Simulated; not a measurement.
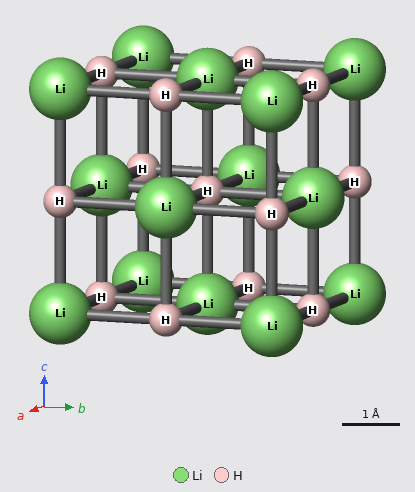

Fig. 1: The structure (ball-and-stick view of the cell 4 times as large as that of the calculation, set on its symmetry axes, seen slightly off an axis). An atom can appear more than once, as a periodic image.

## Run report: LiH, single-point calculation

The run: single-point calculation of LiH (Fm-3m, 2 atoms in the cell). Method and program: DFT, PBE, plane waves, PAW, spin-polarised.

The structure derives from an entry of the Crystallography Open Database.

## Input file
```yaml
crystal:
  lattice:
    - [0.0, 2.0042430359, 2.0042430359]
    - [2.0042430359, 0.0, 2.0042430359]
    - [2.0042430359, 2.0042430359, 0.0]
  atoms:
    - { symbol: Li, position: [0.0, 0.0, 0.0], spin: 0.2 }
    - { symbol: H, position: [0.5, 0.5, 0.5], spin: 0.2 }
basis:
  ecutwfc: 420
  ecutrho_ratio: 4
kpoints:
  mp_grid: { grid: [14, 14, 14] }
hamiltonian:
  xc: pbe
  pseudopotentials: { kind: paw, source: dft }
scf:
  occupations: { method: gaussian, width: 0.05 }
output:
  forces: true
  stress: true
  write_density: true
  write_potential: true
  elf: true
  volumetric_format: npy
magnetization:
  spin_polarized: true
```

Run on 4 threads of Intel Xeon (Granite Rapids), 32 GiB of memory available, shared host.

Launch command:
```bash
dft run input.yaml --threads 4 --pin off --max-ram 7168MiB --backend cpu --events-out ev --progress --plain --runs-dir out
```

## What the program printed
```
Warning: basis.ecutwfc = 420 eV is below the records' recommended 800 eV, and the density's cutoff is lower with it unless basis.ecutrho_ratio is high enough to keep the records' density cutoff: compare with a run at a higher cutoff
Warning: basis.ecutrho_ratio = 4 (ecutrho = 1680 eV) is below the records' recommended 3200 eV
Engine: dft, x86_64-unknown-linux-gnu
Pseudopotentials: kind: paw
Pseudopotential: Li, paw, valence charge 3, recommended cutoff 780 eV (normal), Li.paw
Pseudopotential: H, paw, valence charge 1, recommended cutoff 800 eV (normal), H.paw
Functional definition: PBE
  parameter kappa = 0.804
  parameter beta = 0.06672455060314922
  exchange = pbe_x(kappa = kappa, mu = beta*pi^2/3)
  correlation = pbe_c(beta = beta)
Crystal: 2 atoms, lattice volume = 16.102 Å³
Basis set: ecut = 420 eV, 331 PW (Γ), exchange–correlation on 40×40×40 points (8 copies of the dense FFT grid, shifted against one another)
Bands: 7, of which v1, the nominal top of the filled ones, is band 2 counted from 1 (1 counted from 0)
Symmetry: 48 space group operations
Space group: Fm-3m (ITA 225), of the structure as read, at distance tolerance 2.5e-5 Å
Magnetic group: BNS 225.116 (UNI 1618), of the structure as read, at distance tolerance 2.5e-5 Å
k-points: 104 of 2744
Non-local potential: Li, projectors of the file, l = 0: 2, l = 1: 1, l = 2: 2
Non-local potential: H, projectors of the file, l = 0: 2, l = 1: 1, l = 2: 1
PAW form: soft (Blöchl's): semilocal exchange-correlation on the pseudo side does not see the compensation charge
PAW one-centre angular grid: Li, 110 points (default); XC on 64 Gauss nodes
PAW one-centre angular grid: H, 110 points (default); XC on 64 Gauss nodes
Initial density: superposition of atomic densities (chi_scale 0.1, normalization cell, long waves kept (reshape's long-wave potential 0.00 eV rms))
Starting moments: Σ|m| = 0.4 μB on 2 of 2 sites
Initial wavefunctions: pseudopotential atomic-orbital guess
Functional: x = pbe(κ = 0.804, μ = 0.2195149727645171), c = pbe(β = 0.06672455060314922)
SCF iter   1: F=—  HF=-221.286258 eV  |F-HF|=—  |Δ(HF+E_count)|=         —  Δρ=4.60e-2 (↑4.57e-2 ↓4.60e-2)  dr2=5.24e-1  dr2_m=1.65e-1  M=0.000 μB ∫|m|=0.035 μB  β_m=0.30  ethr=3.10e-3  ⟨swp⟩=4.4  Hψ=11078  notcnv=0
preconditioner: auto → none  [insulator: Δε(μ)=3.129 eV  Ē_g=16.438 eV  σ=0.050 eV  W_gap=1.00  n_scr=0 (ndim 8)  ℏωp=13.1 eV  f_vac=0.000  D(μ)=0.00/eV (n_scr^D=0)  ε∞_Penn≈1.6]
SCF iter   2: F=—  HF=-221.213832 eV  |F-HF|=—  |Δ(HF+E_count)|=   7.24e-2  Δρ=3.06e-2 (↑2.97e-2 ↓3.06e-2)  dr2=1.85e-1  dr2_m=8.43e-2  M=0.000 μB ∫|m|=0.024 μB  β_m=0.30  ethr=3.10e-3  ⟨swp⟩=1.9  Hψ=3474  notcnv=0  defer=43
SCF iter   3: F=—  HF=-221.177442 eV  |F-HF|=—  |Δ(HF+E_count)|=   3.64e-2  Δρ=1.71e-2 (↑1.71e-2 ↓1.70e-2)  dr2=5.78e-4  dr2_m=4.25e-2  M=0.000 μB ∫|m|=0.016 μB  β_m=0.30  ethr=3.10e-3  ⟨swp⟩=2.5  Hψ=2243  notcnv=0  defer=43
SCF iter   4: F=—  HF=-221.186419 eV  |F-HF|=—  |Δ(HF+E_count)|=   8.98e-3  Δρ=1.22e-2 (↑1.21e-2 ↓1.22e-2)  dr2=2.94e-4  dr2_m=2.16e-2  M=0.000 μB ∫|m|=0.012 μB  β_m=0.30  ethr=1.44e-5  ⟨swp⟩=2.0  Hψ=1555  notcnv=0  defer=208
SCF iter   5: F=—  HF=-221.191226 eV  |F-HF|=—  |Δ(HF+E_count)|=   4.81e-3  Δρ=8.64e-3 (↑8.64e-3 ↓8.59e-3)  dr2=6.24e-6  dr2_m=1.09e-2  M=0.000 μB ∫|m|=0.010 μB  β_m=0.30  ethr=7.34e-6  ⟨swp⟩=2.3  Hψ=1523  notcnv=0  defer=208
SCF iter   6: F=—  HF=-221.193355 eV  |F-HF|=—  |Δ(HF+E_count)|=   2.13e-3  Δρ=6.16e-3 (↑6.16e-3 ↓6.13e-3)  dr2=2.19e-7  dr2_m=5.57e-3  M=0.000 μB ∫|m|=0.007 μB  β_m=0.30  ethr=1.56e-7  ⟨swp⟩=2.0  Hψ=1800  notcnv=0  defer=206
SCF iter   7: F=—  HF=-221.194431 eV  |F-HF|=—  |Δ(HF+E_count)|=   1.08e-3  Δρ=4.39e-3 (↑4.39e-3 ↓4.39e-3)  dr2=2.45e-9  dr2_m=2.84e-3  M=0.000 μB ∫|m|=0.006 μB  β_m=0.30  ethr=5.48e-9  ⟨swp⟩=2.1  Hψ=1679  notcnv=0  defer=206
Mixer restart at iter 7: flushing history
spin-set hold released at iteration 7 (site moments contracting): the magnetisation degrees of freedom join the quasi-Newton model from the next iteration; the mixer history was flushed
SCF iter   8: F=—  HF=-221.194979 eV  |F-HF|=—  |Δ(HF+E_count)|=   5.47e-4  Δρ=3.14e-3 (↑3.13e-3 ↓3.14e-3)  dr2=2.27e-9  dr2_m=1.45e-3  M=0.000 μB ∫|m|=0.005 μB  β_m=0.65  ethr=6.12e-11  ⟨swp⟩=3.0  Hψ=2084  notcnv=0  defer=206
SCF iter   9: F=—  HF=-221.195557 eV  |F-HF|=—  |Δ(HF+E_count)|=   5.79e-4  Δρ=1.03e-4 (↑1.03e-4 ↓1.02e-4)  dr2=1.69e-10  dr2_m=1.54e-6  M=0.000 μB ∫|m|=0.001 μB  β_m=0.82  ethr=5.69e-11  ⟨swp⟩=3.3  Hψ=2147  notcnv=0  defer=206
SCF iter  10: F=—  HF=-221.195535 eV  |F-HF|=—  |Δ(HF+E_count)|=   2.24e-5  Δρ=4.34e-5 (↑4.34e-5 ↓4.09e-5)  dr2=1.26e-9  dr2_m=2.62e-7  M=0.000 μB ∫|m|=0.000 μB  β_m=0.91  ethr=4.22e-12  ⟨swp⟩=9.9  Hψ=8368  notcnv=0
SCF iter  11: F=—  HF=-221.195535 eV  |F-HF|=—  |Δ(HF+E_count)|=   6.02e-7  Δρ=3.89e-6 (↑1.23e-6 ↓3.89e-6)  dr2=1.21e-9  dr2_m=5.79e-10  M=0.000 μB ∫|m|=0.000 μB  β_m=0.94  ethr=4.22e-12  ⟨swp⟩=7.7  Hψ=7658  notcnv=0
SCF iter  12: F=—  HF=-221.195535 eV  |F-HF|=—  |Δ(HF+E_count)|=   1.04e-9  Δρ=7.78e-7 (↑7.78e-7 ↓3.24e-7)  dr2=1.10e-10  dr2_m=1.18e-11  M=0.000 μB ∫|m|=0.000 μB  β_m=0.87  ethr=4.22e-12  ⟨swp⟩=4.8  Hψ=3502  notcnv=0
SCF iter  13: F=-221.195535 eV  HF=-221.195535 eV  |F-HF|=1.39e-12  |Δ(HF+E_count)|=  9.38e-13  Δρ=7.36e-8 (↑7.36e-8 ↓4.10e-8)  dr2=5.35e-13  dr2_m=1.52e-13  M=0.000 μB ∫|m|=0.000 μB  ethr=2.76e-12  ⟨swp⟩=4.0  Hψ=3197  notcnv=0
SCF 1 converged in 13 iterations: F = -221.195535 eV  dr2 = 5.35e-13
  greatest PAW one-centre occupation: 0.929 electrons in one spin orbital (limit 2), on the Li atom at site 0 (counted from 0), in its partial waves of l = 0
```

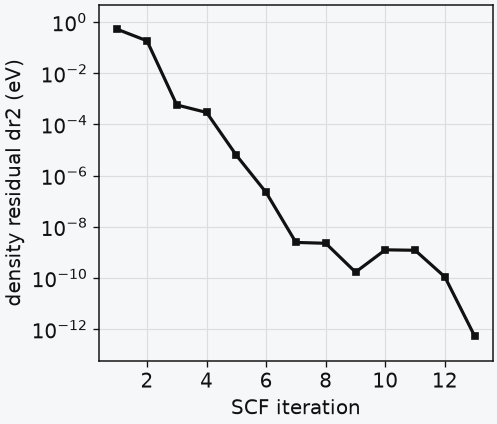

Fig. 2: Convergence of the self-consistent field: density residual dr2 against the SCF iteration. The residual comes down, with one marked jump up, by a factor of about 7, at step 10.

```
WARN: the starting moments were not kept: the SCF closed with an absolute magnetisation of 3.4e-7 μB, where they sum to 0.4 μB in size (2 sites). That is at most 0.1 of that sum. Measured as dr2_m measures the in/out step, that magnetisation stands 5.3e-14 eV from none, at or under the dr2_threshold of 1.0e-7 eV: it is no larger than a step whose dr2_m would equal this threshold. The system may hold no moment; this SCF shows only that its start led to no more than that. To try another start: raise the starting moments (crystal.atoms[].spin, magnetization.per_species, magnetization.initial_magnetization, or on a non-collinear deck that types none of these the spinor_matrix: blocks that start its atoms; where the total moment is fixed, keep their sum and leave initial_magnetization as it is; typed ones take the place of any that the run laid by itself, positive ones on a crystal's lanthanoids without a Hubbard term where scf.initial_density.shell_occupations: [] is typed) or, if the notice of its spin-set hold's release reads "site moments contracting" or "site moments show no strong build", lengthen the hold (scf.mixing.spin_hold: { on: { confirm: 4 } }). Each may lead to a state that holds a moment. A second SCF, from the converged charge density, with the starting moments and any scf.initial_density.shell_occupations laid on it anew, would have followed, and was not run: the deck does not ask for one (magnetization.retry_lost_moments is false, the default). To let it run, set magnetization.retry_lost_moments: true and run the deck again, where that key's refused combinations let it; where memory then withholds it, that run's warning says so.
SCF converged after 13 iterations
Magnetization: 0.0000 μB (2.0000 up, 2.0000 down)
Absolute magnetization: 0.0000 μB (∫|ρ↑−ρ↓|, with the PAW one-centre terms)
Spin contamination: 0.0000 ħ² per cell (⟨S²⟩ above its minimum at these occupations)
Per-site moments (μB) at R_I (Å): [(-1.4952867328365632e-8, 0.82675025230875), (1.6295329160268256e-7, 0.82675025230875)]
Free energy (F): -221.195535 eV
Harris-Foulkes:  -221.195535 eV  (|F-HF|=1.39e-12)
Internal energy: -221.195535 eV  (E = F + TS)
E sigma→0 (E₀):  -221.195535 eV
Fermi energy:    2.097825 eV
--- Per-component energies (eV) ---
  E_band       = -90.830123
  E_kinetic    = 77.218669
  E_local      = -175.383040  (includes V_loc(G=0)·N_el)
  E_nonlocal   = -21.286002
  E_hartree    = 48.425559
  E_xc         = -32.827479
  E_vxc        = -42.252069  (∫ρ·V_xc dr)
  E_paw        = -23.245617  (= ΣΔE_a)
  E_vpaw       = -25.975855  (= ΣTr[D̂ρ^β])
  E_aug_tail   = -0.002938  (compensation charges beyond the density's cutoff)
  E_ewald      = -94.094687
  E_smearing   = -0.000000  (= −TS)
  E_closure    = -0.000000  (closes the sum)
  Σ components = -221.195535   (vs F -221.195535, Δ=0.00e0)
--- Forces (eV/Å), atoms counted from 1 ---
  atom   1  Li    -0.00000000     0.00000000     0.00000000
  atom   2  H      0.00000000    -0.00000000     0.00000000
  max |Σ_I F_I| component: 1.29e-30 eV/Å
--- Stress (GPa, compression-positive) ---
       -0.190417       0.000000       0.000000
        0.000000      -0.190417      -0.000000
       -0.000000       0.000000      -0.190417
  P = ⅓ Tr σ = -0.1904 GPa (-1.904 kbar)
--- Band table (eV; the first three rows and the last of 208) ---
  k-point 0 ↑: bands = ["-43.7549", "-4.8408", "16.6984", "18.4905", "18.4905", "18.4905", "23.2181"]
  k-point 1 ↑: bands = ["-43.7394", "-4.7500", "15.9395", "17.8889", "18.2738", "18.2738", "22.6511"]
  k-point 2 ↑: bands = ["-43.7306", "-4.4803", "13.8912", "16.9410", "17.8230", "17.8230", "22.8842"]
  k-point 103 ↓: bands = ["-43.6618", "0.3930", "5.2668", "6.5648", "12.3244", "18.2221", "22.8183"]
```

## File v_z.tsv
```
# z_ang	v_es[eV]	v_tot_up[eV]	v_tot_dn[eV]
# format = dft-planar-average/11
# xc	pbe
# density_cutoff_ev	1680
# datasets	Li=:simpson_from_first_knot:soft	H=:simpson_from_first_knot:soft
# lattice	0.000000000	2.004243036	2.004243036
# lattice	2.004243036	0.000000000	2.004243036
# lattice	2.004243036	2.004243036	0.000000000
# sites	2
# site	3	0.000000000	0.000000000	0.000000000
# site	1	2.004243036	2.004243036	2.004243036
0.000000	-3.082708e0	-1.166838e1	-1.166838e1
0.141721	-2.643030e0	-1.116854e1	-1.116854e1
0.283443	-1.551228e0	-9.866187e0	-9.866189e0
0.425164	-2.834539e-1	-8.304001e0	-8.304006e0
0.566886	8.066231e-1	-7.028325e0	-7.028330e0
0.708607	1.603906e0	-6.228487e0	-6.228490e0
0.850328	2.080307e0	-5.912453e0	-5.912454e0
0.992050	2.219311e0	-6.099741e0	-6.099740e0
1.133771	1.966817e0	-6.725091e0	-6.725092e0
1.275492	1.331391e0	-7.581561e0	-7.581563e0
1.417214	9.334255e-1	-8.032665e0	-8.032669e0
1.558935	1.331391e0	-7.581561e0	-7.581563e0
1.700657	1.966817e0	-6.725091e0	-6.725092e0
1.842378	2.219311e0	-6.099741e0	-6.099740e0
1.984099	2.080307e0	-5.912453e0	-5.912454e0
2.125821	1.603906e0	-6.228487e0	-6.228490e0
2.267542	8.066231e-1	-7.028325e0	-7.028330e0
2.409264	-2.834539e-1	-8.304001e0	-8.304006e0
2.550985	-1.551228e0	-9.866187e0	-9.866189e0
2.692706	-2.643030e0	-1.116854e1	-1.116854e1
```

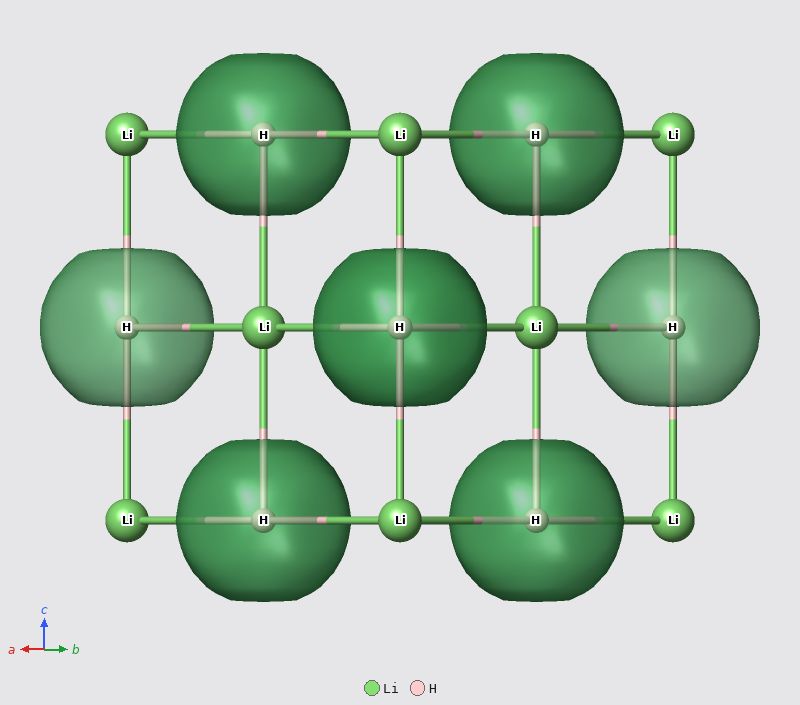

Fig. 3: Isosurface of the electron localisation function at 0.85 (green), seen along [110]. Core shells and regions of very low density are left out. Sticks mark near contacts. The outline is the cell set on symmetry axes. Along the contacts the grid gives the following. Li–H (2.00 Å): the ELF climbs to about 1 towards the hydrogen, as it does in any bond to H. Core electrons are frozen (PAW), so the fields are smoothed inside the atomic spheres.

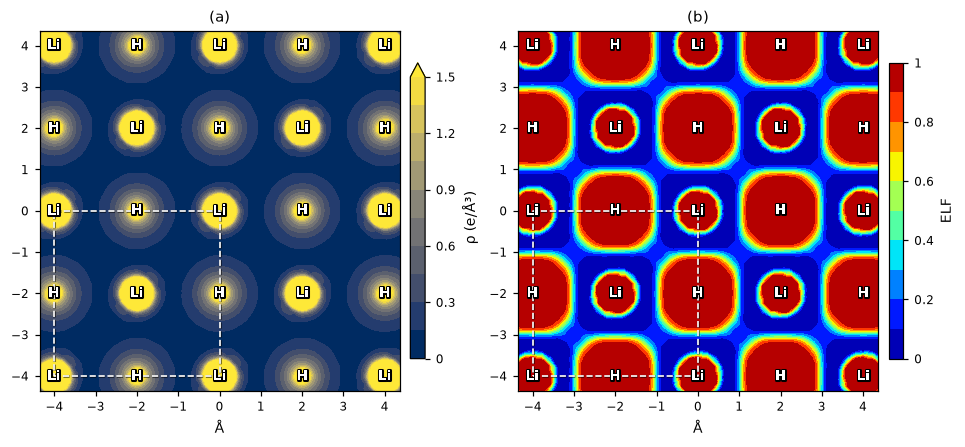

Fig. 4: (a) valence charge density (pseudo); (b) ELF on the (100) plane of the conventional cell. Atoms in the plane: Li and H. Li–H (2.00 Å): the density is about 0.12 e/Å³ at the midpoint; the ELF climbs to about 1 towards the hydrogen. Away from the nuclei the density in this plane falls to 0.05 e/Å³ at its lowest. The strong features right at Li lie inside the PAW spheres (semicore, d or f shells) and say nothing about bonding.

## Summary

| quantity | value |
| --- | --- |
| outcome | converged |
| space group (tolerance 0.01 Å) | Fm-3m (225) |
| electrons treated | 4 |
| free energy | −221.1955 eV |
| Fermi energy | 2.098 eV |
| gap on the k-point mesh | 2.97 eV |
| net moment of the cell | 0.00 μB |
| integrated absolute moment | 0.00 μB |
| pressure | −0.19 GPa |
| largest force (length of the vector) | under 0.001 eV/Å |
| wall time | 0.62 s (CPU time 1.8 s) |
| peak memory | 0.28 GiB |

## Remarks

Settings chosen away from the usual ones: magnetization = {"spin_polarized": true}, hamiltonian.pseudopotentials = {"kind": "paw", "source": "dft"}. The program warns: the cutoff is below the recommended one; some starting moments were not kept.
